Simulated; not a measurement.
# CH5BFNO: Born-Oppenheimer dynamics

What does CH5BFNO do in its first 25 fs with a Langevin thermostat, with the temperature set to 500 K?

Computed with an electronic-structure code, Gaussian basis. Level: revPBE/def2-SVP with D3(BJ) dispersion.

**1. Structure used throughout**

The structure was relaxed beforehand with PBE0-D4 in a triple-zeta def2 set.

SMILES `CNB(O)F`, 10 atoms, charge 0, spin multiplicity 1.

Atoms are counted from 1 here; the program's logs count them from 0.

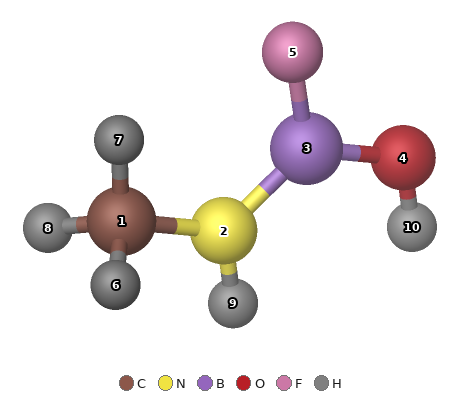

The structure; carbon brown, nitrogen yellow, boron purple, oxygen red, fluorine pink, hydrogen grey; atoms are numbered from 1 in the order of the file.

**2. Dynamics**

Input file in.yaml:

```yaml
crystal:
  periodic: [false, false, false]
  atoms:
    - {symbol: C, position_ang: [-1.283688, -0.519756, 0.337111]}
    - {symbol: N, position_ang: [0.134785, -0.247882, 0.305204]}
    - {symbol: B, position_ang: [0.775507, 0.632609, -0.582759]}
    - {symbol: O, position_ang: [2.117041, 0.888229, -0.610905]}
    - {symbol: F, position_ang: [0.040678, 1.290511, -1.487462]}
    - {symbol: H, position_ang: [-1.728535, -0.245865, 1.298968]}
    - {symbol: H, position_ang: [-1.775916, 0.065699, -0.438195]}
    - {symbol: H, position_ang: [-1.499265, -1.576217, 0.148809]}
    - {symbol: H, position_ang: [0.673948, -0.748697, 0.990223]}
    - {symbol: H, position_ang: [2.628645, 0.410168, 0.042005]}
basis:
  gaussian: {orbitals: def2-SVP}
hamiltonian: {xc: {name: revPBE}, dispersion: d3bj}
md: {timestep: 0.5 fs, n_steps: 50, ensemble: nvt_langevin, temperature: 500, initial_velocities: maxwell_boltzmann, friction: 0.01, seed: 210}
```

Launch:

```console
dft run in.yaml --threads 4 --pin off --events-out ev --progress --plain --max-ram 10444MiB
```

The log of the run:

```text
Functional definition: revPBE
  name "revPBE"
  cite "Zhang & Yang, Phys. Rev. Lett. 80, 890 (1998) doi:10.1103/PhysRevLett.80.890"
  cite "Perdew, Burke & Ernzerhof, Phys. Rev. Lett. 77, 3865 (1996) doi:10.1103/PhysRevLett.77.3865"
  parameter kappa = 1.245
  parameter beta = 0.06672455060314922
  exchange = pbe_x(kappa = kappa, mu = beta*pi^2/3)
  correlation = pbe_c(beta = beta)
1065 factors; their error is unknown
mean field evaluation 1: about -8033.2189 eV, gradient 7.4e1 eV
mean field evaluation 2: about -8016.3752 eV, gradient 1.2e2 eV
mean field evaluation 4: about -8044.0007 eV, gradient 6.0e0 eV
mean field evaluation 8: about -8044.0614 eV, gradient 1.3e-1 eV
mean field evaluation 16: about -8044.0144 eV, gradient 1.7e-4 eV
mean field -8044.01442455 eV, -295.6120776733 hartree, gradient 5.0e-5 eV, S^2 0.000000; 0 other end points of the search recorded, 0 dependent functions left out
the calculation of the forces begins
reference -8044.01446489 eV, -295.6120791560 hartree; 20, 20 occupied and 75, 75 virtual orbitals, 1065 factors
md step     0: t =     0.00 fs  T =   450.0 K  F+E_penalty+E_count = -8044.42100111 eV  E_kin = 0.581670 eV  (27 SCF iters)
these checks for a lower state are left out or cut short: starts, cluster_reference, orbital_swaps, neighbouring_geometries, increment
1065 factors; their error is unknown
mean field -8043.97248993 eV, -295.6105366045 hartree, gradient 1.6e-5 eV, S^2 0.000000; 0 other end points of the search recorded, 0 dependent functions left out
the calculation of the forces begins
reference -8043.97253018 eV, -295.6105380838 hartree; 20, 20 occupied and 75, 75 virtual orbitals, 1065 factors
md step     1: t =     0.50 fs  T =   427.0 K  F+E_penalty+E_count = -8044.37895550 eV  E_kin = 0.551920 eV  (30 SCF iters, 3 dispersion substeps)
these checks for a lower state are left out or cut short: starts, cluster_reference, orbital_swaps, neighbouring_geometries, increment
1065 factors; their error is unknown
mean field evaluation 32: about -8043.9004 eV, gradient 1.5e-5 eV
mean field -8043.90044472 eV, -295.6078889918 hartree, gradient 1.5e-5 eV, S^2 0.000000; 0 other end points of the search recorded, 0 dependent functions left out
the calculation of the forces begins
reference -8043.90048492 eV, -295.6078904693 hartree; 20, 20 occupied and 75, 75 virtual orbitals, 1065 factors
md step     2: t =     1.00 fs  T =   389.3 K  F+E_penalty+E_count = -8044.30658899 eV  E_kin = 0.503190 eV  (29 SCF iters, 3 dispersion substeps)
[... from here on, the SCF cycles and remarks between the steps are left out ...]
md step     3: t =     1.50 fs  T =   328.5 K  F+E_penalty+E_count = -8044.23976712 eV  E_kin = 0.424654 eV  (30 SCF iters, 3 dispersion substeps)
md step     4: t =     2.00 fs  T =   326.1 K  F+E_penalty+E_count = -8044.20948928 eV  E_kin = 0.421494 eV  (30 SCF iters, 3 dispersion substeps)
md step     5: t =     2.50 fs  T =   336.9 K  F+E_penalty+E_count = -8044.22159554 eV  E_kin = 0.435417 eV  (30 SCF iters, 3 dispersion substeps)
md step     6: t =     3.00 fs  T =   369.2 K  F+E_penalty+E_count = -8044.25467548 eV  E_kin = 0.477209 eV  (29 SCF iters, 3 dispersion substeps)
md step     7: t =     3.50 fs  T =   385.2 K  F+E_penalty+E_count = -8044.27434164 eV  E_kin = 0.497847 eV  (29 SCF iters, 3 dispersion substeps)
md step     8: t =     4.00 fs  T =   375.6 K  F+E_penalty+E_count = -8044.25808771 eV  E_kin = 0.485514 eV  (29 SCF iters, 3 dispersion substeps)
md step     9: t =     4.50 fs  T =   314.4 K  F+E_penalty+E_count = -8044.20840602 eV  E_kin = 0.406409 eV  (32 SCF iters, 3 dispersion substeps)
md step    10: t =     5.00 fs  T =   251.7 K  F+E_penalty+E_count = -8044.14361895 eV  E_kin = 0.325386 eV  (32 SCF iters, 3 dispersion substeps)
md step    11: t =     5.50 fs  T =   225.0 K  F+E_penalty+E_count = -8044.08491099 eV  E_kin = 0.290859 eV  (31 SCF iters, 3 dispersion substeps)
md step    12: t =     6.00 fs  T =   205.9 K  F+E_penalty+E_count = -8044.04818298 eV  E_kin = 0.266190 eV  (32 SCF iters, 3 dispersion substeps)
md step    13: t =     6.50 fs  T =   185.4 K  F+E_penalty+E_count = -8044.04061370 eV  E_kin = 0.239674 eV  (30 SCF iters, 3 dispersion substeps)
md step    14: t =     7.00 fs  T =   206.5 K  F+E_penalty+E_count = -8044.05898422 eV  E_kin = 0.266953 eV  (31 SCF iters, 3 dispersion substeps)
md step    15: t =     7.50 fs  T =   242.5 K  F+E_penalty+E_count = -8044.09756860 eV  E_kin = 0.313391 eV  (32 SCF iters, 3 dispersion substeps)
md step    16: t =     8.00 fs  T =   276.3 K  F+E_penalty+E_count = -8044.14250997 eV  E_kin = 0.357162 eV  (32 SCF iters, 3 dispersion substeps)
md step    17: t =     8.50 fs  T =   306.9 K  F+E_penalty+E_count = -8044.17948202 eV  E_kin = 0.396724 eV  (28 SCF iters, 3 dispersion substeps)
md step    18: t =     9.00 fs  T =   306.0 K  F+E_penalty+E_count = -8044.19742443 eV  E_kin = 0.395542 eV  (32 SCF iters, 3 dispersion substeps)
md step    19: t =     9.50 fs  T =   283.6 K  F+E_penalty+E_count = -8044.18717916 eV  E_kin = 0.366632 eV  (32 SCF iters, 3 dispersion substeps)
md step    20: t =    10.00 fs  T =   237.6 K  F+E_penalty+E_count = -8044.15572418 eV  E_kin = 0.307082 eV  (31 SCF iters, 3 dispersion substeps)
md step    21: t =    10.50 fs  T =   208.9 K  F+E_penalty+E_count = -8044.13025267 eV  E_kin = 0.270086 eV  (32 SCF iters, 3 dispersion substeps)
md step    22: t =    11.00 fs  T =   220.7 K  F+E_penalty+E_count = -8044.13652026 eV  E_kin = 0.285328 eV  (32 SCF iters, 3 dispersion substeps)
md step    23: t =    11.50 fs  T =   270.2 K  F+E_penalty+E_count = -8044.17486744 eV  E_kin = 0.349315 eV  (31 SCF iters, 3 dispersion substeps)
md step    24: t =    12.00 fs  T =   296.5 K  F+E_penalty+E_count = -8044.22643260 eV  E_kin = 0.383192 eV  (32 SCF iters, 3 dispersion substeps)
md step    25: t =    12.50 fs  T =   315.4 K  F+E_penalty+E_count = -8044.26895556 eV  E_kin = 0.407658 eV  (31 SCF iters, 3 dispersion substeps)
md step    26: t =    13.00 fs  T =   319.2 K  F+E_penalty+E_count = -8044.28641803 eV  E_kin = 0.412635 eV  (31 SCF iters, 3 dispersion substeps)
md step    27: t =    13.50 fs  T =   306.9 K  F+E_penalty+E_count = -8044.27318154 eV  E_kin = 0.396739 eV  (32 SCF iters, 3 dispersion substeps)
md step    28: t =    14.00 fs  T =   280.3 K  F+E_penalty+E_count = -8044.23679500 eV  E_kin = 0.362288 eV  (32 SCF iters, 3 dispersion substeps)
md step    29: t =    14.50 fs  T =   269.8 K  F+E_penalty+E_count = -8044.19050600 eV  E_kin = 0.348724 eV  (32 SCF iters, 3 dispersion substeps)
md step    30: t =    15.00 fs  T =   243.6 K  F+E_penalty+E_count = -8044.14797900 eV  E_kin = 0.314873 eV  (32 SCF iters, 3 dispersion substeps)
md step    31: t =    15.50 fs  T =   249.1 K  F+E_penalty+E_count = -8044.12144155 eV  E_kin = 0.322004 eV  (32 SCF iters, 3 dispersion substeps)
md step    32: t =    16.00 fs  T =   257.8 K  F+E_penalty+E_count = -8044.11543282 eV  E_kin = 0.333204 eV  (30 SCF iters, 3 dispersion substeps)
md step    33: t =    16.50 fs  T =   291.1 K  F+E_penalty+E_count = -8044.12771051 eV  E_kin = 0.376317 eV  (30 SCF iters, 3 dispersion substeps)
md step    34: t =    17.00 fs  T =   303.7 K  F+E_penalty+E_count = -8044.14789024 eV  E_kin = 0.392522 eV  (31 SCF iters, 3 dispersion substeps)
md step    35: t =    17.50 fs  T =   328.1 K  F+E_penalty+E_count = -8044.16983334 eV  E_kin = 0.424156 eV  (29 SCF iters, 3 dispersion substeps)
md step    36: t =    18.00 fs  T =   338.4 K  F+E_penalty+E_count = -8044.18644113 eV  E_kin = 0.437354 eV  (30 SCF iters, 3 dispersion substeps)
md step    37: t =    18.50 fs  T =   351.0 K  F+E_penalty+E_count = -8044.18924607 eV  E_kin = 0.453759 eV  (31 SCF iters, 3 dispersion substeps)
md step    38: t =    19.00 fs  T =   355.6 K  F+E_penalty+E_count = -8044.17006960 eV  E_kin = 0.459586 eV  (31 SCF iters, 3 dispersion substeps)
md step    39: t =    19.50 fs  T =   317.2 K  F+E_penalty+E_count = -8044.12789991 eV  E_kin = 0.410059 eV  (32 SCF iters, 3 dispersion substeps)
md step    40: t =    20.00 fs  T =   298.8 K  F+E_penalty+E_count = -8044.07608627 eV  E_kin = 0.386284 eV  (32 SCF iters, 3 dispersion substeps)
md step    41: t =    20.50 fs  T =   300.5 K  F+E_penalty+E_count = -8044.03392465 eV  E_kin = 0.388374 eV  (31 SCF iters, 3 dispersion substeps)
md step    42: t =    21.00 fs  T =   298.4 K  F+E_penalty+E_count = -8044.02158853 eV  E_kin = 0.385666 eV  (32 SCF iters, 3 dispersion substeps)
md step    43: t =    21.50 fs  T =   303.8 K  F+E_penalty+E_count = -8044.05444677 eV  E_kin = 0.392636 eV  (32 SCF iters, 3 dispersion substeps)
md step    44: t =    22.00 fs  T =   361.0 K  F+E_penalty+E_count = -8044.11551450 eV  E_kin = 0.466565 eV  (32 SCF iters, 3 dispersion substeps)
md step    45: t =    22.50 fs  T =   415.1 K  F+E_penalty+E_count = -8044.16712657 eV  E_kin = 0.536512 eV  (30 SCF iters, 3 dispersion substeps)
md step    46: t =    23.00 fs  T =   405.3 K  F+E_penalty+E_count = -8044.18395371 eV  E_kin = 0.523827 eV  (31 SCF iters, 3 dispersion substeps)
md step    47: t =    23.50 fs  T =   378.4 K  F+E_penalty+E_count = -8044.16485936 eV  E_kin = 0.489178 eV  (31 SCF iters, 3 dispersion substeps)
md step    48: t =    24.00 fs  T =   347.5 K  F+E_penalty+E_count = -8044.12717487 eV  E_kin = 0.449123 eV  (30 SCF iters, 3 dispersion substeps)
md step    49: t =    24.50 fs  T =   326.7 K  F+E_penalty+E_count = -8044.09037775 eV  E_kin = 0.422315 eV  (32 SCF iters, 3 dispersion substeps)
these checks for a lower state are left out or cut short: starts, cluster_reference, orbital_swaps, neighbouring_geometries, increment
1065 factors; their error is unknown
mean field -8043.67095468 eV, -295.5994553883 hartree, gradient 2.1e-5 eV, S^2 0.000000; 0 other end points of the search recorded, 0 dependent functions left out
the calculation of the forces begins
reference -8043.67099577 eV, -295.5994568986 hartree; 20, 20 occupied and 75, 75 virtual orbitals, 1065 factors
1065 factors; their error is unknown
mean field evaluation 416: about -8043.7211 eV, gradient 4.6e-1 eV
mean field -8043.67095468 eV, -295.5994553883 hartree, gradient 2.5e-5 eV, S^2 0.000000; 1 other end points of the search recorded, 0 dependent functions left out
the calculation of the forces begins
reference -8043.67099577 eV, -295.5994568986 hartree; 20, 20 occupied and 75, 75 virtual orbitals, 1065 factors
md step    50: t =    25.00 fs  T =   299.0 K  F+E_penalty+E_count = -8044.07447430 eV  E_kin = 0.386544 eV  (29 SCF iters, 3 dispersion substeps)
Total energy: -8044.07451540 eV, -295.6142859713 hartree
Atom 0 at    -1.293185    -0.412961     0.403755 Å, force     0.946826     0.776511     1.459383 eV/Å
Atom 1 at     0.174867    -0.316017     0.324317 Å, force     1.645378    -0.768856     0.485463 eV/Å
Atom 2 at     0.798415     0.608358    -0.619339 Å, force    -0.148364     0.055149     0.326096 eV/Å
Atom 3 at     2.154762     0.948630    -0.722916 Å, force    -0.806461    -1.176890     0.750141 eV/Å
Atom 4 at    -0.028138     1.296203    -1.453018 Å, force     0.051405    -0.060845     0.094437 eV/Å
Atom 5 at    -1.644119    -0.435597     1.495695 Å, force     0.146654     0.308313    -1.039173 eV/Å
Atom 6 at    -1.738576     0.403894    -0.194619 Å, force    -0.032209     0.126609     0.383468 eV/Å
Atom 7 at    -1.597816    -1.316524    -0.053967 Å, force    -0.851323    -1.745442    -0.730682 eV/Å
Atom 8 at     0.733478    -1.082024     0.892520 Å, force    -1.403212     2.062705    -1.456361 eV/Å
Atom 9 at     2.554422     0.361895    -0.042567 Å, force     0.451307     0.422747    -0.272773 eV/Å
Dipole moment:     0.019396    -0.541843     0.495424 e Å
```

Wall time 42 s (4 threads of Arm Neoverse V1, shared host).

**3. The trajectory**

Every 4 steps, with energies from the start:

| time (fs) | T (K) | potential (meV) | N2–H9 (Å) |
| --- | --- | --- | --- |
| 0.0 | 450 | 0.0 | 1.005 |
| 2.0 | 326 | 211.5 | 0.948 |
| 4.0 | 376 | 162.9 | 1.037 |
| 6.0 | 206 | 372.8 | 1.115 |
| 8.0 | 276 | 278.5 | 1.076 |
| 10.0 | 238 | 265.3 | 0.977 |
| 12.0 | 296 | 194.6 | 0.967 |
| 14.0 | 280 | 184.2 | 1.052 |
| 16.0 | 258 | 305.6 | 1.108 |
| 18.0 | 338 | 234.6 | 1.063 |
| 20.0 | 299 | 344.9 | 0.966 |
| 22.0 | 361 | 305.5 | 0.966 |
| 24.0 | 347 | 293.8 | 1.071 |

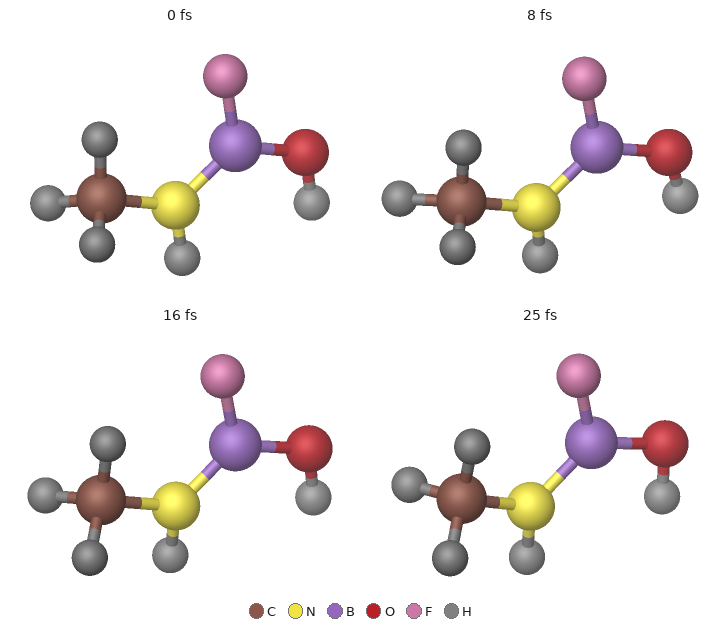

Four frames; sticks are those of the first frame.

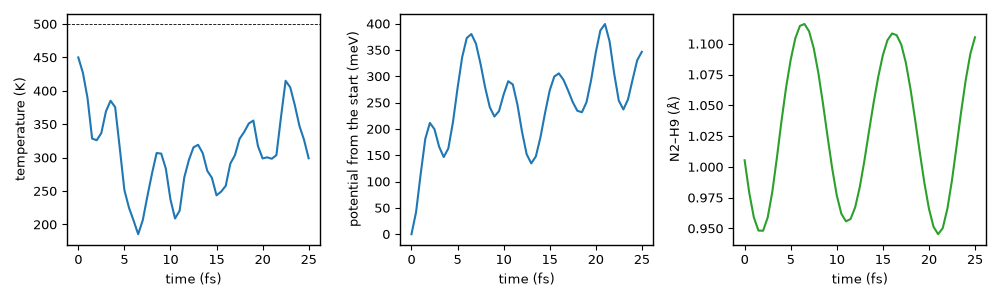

Temperature (the set value dashed), potential energy and the bond that swings most.

Positions (Å) and forces (eV/Å) at 25.0 fs:

```xyz
10

C    -1.293   -0.413    0.404    0.947    0.777    1.459
N     0.175   -0.316    0.324    1.645   -0.769    0.485
B     0.798    0.608   -0.619   -0.148    0.055    0.326
O     2.155    0.949   -0.723   -0.806   -1.177    0.750
F    -0.028    1.296   -1.453    0.051   -0.061    0.094
H    -1.644   -0.436    1.496    0.147    0.308   -1.039
H    -1.739    0.404   -0.195   -0.032    0.127    0.383
H    -1.598   -1.317   -0.054   -0.851   -1.745   -0.731
H     0.733   -1.082    0.893   -1.403    2.063   -1.456
H     2.554    0.362   -0.043    0.451    0.423   -0.273
```

**4. Outcome**

| quantity | value |
| --- | --- |
| length | 50 steps of 0.5 fs |
| temperature, first and last frame | 450, 299 K |
| temperature, second half | mean 318 K, from 244 to 415 K |
| swing of the potential | 399 meV |
| range of N2–H9 | 0.945 to 1.116 Å |

What this shows: From 450 K at the start the temperature swings between 185 and 450 K: with 10 atoms it has no steady value yet; energy flows between kinetic and potential parts, and any thermostat adds or takes heat. N2–H9 swings most, by 0.17 Å; no bond breaks. A run of 25 fs gives no averages.
